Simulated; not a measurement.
# BaS: X-ray emission and the states behind it

BaS in the cubic space group Fm3̄m, with a = 6.388 Å. Computed with LDA (a plane-wave cutoff of 420 eV and 8 × 8 × 8 k-points); the density of states was taken on 14 × 14 × 14 k-points. Each emission line was made from the density of states around the emitting atom, broadened by 0.2 eV (Gaussian, full width), by the core hole's lifetime and by 0.05 eV more for each eV of depth, for the lifetime of the hole that is left in the band, without transition matrix elements; energies count from the valence-band top, not from the core level.

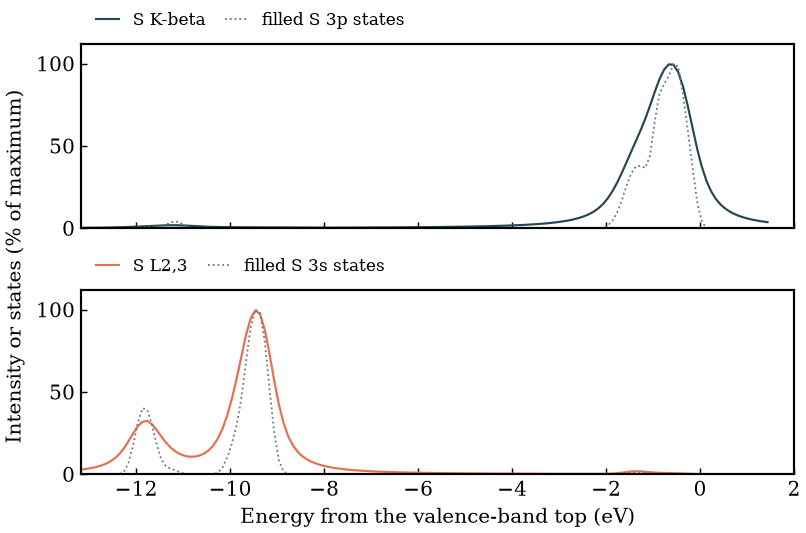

Maxima of at least 15 % of a line's height: S K-beta at −0.6 eV; S L2,3 at −11.8 eV (33 %) and −9.4 eV (100 %). Each line shows only some of the states around its own atom: S K-beta the p states of S; S L2,3 the s and d states of S (this run's projection holds S 3s alone).

Measured cost: 3.3 s on 2 threads of Intel Xeon Platinum 8488C (Sapphire Rapids), shared host (SCF, bands and DOS, LDA, BaS, 2 atoms, k-mesh 8×8×8, cutoff 420 eV, dense mesh 14×14×14).
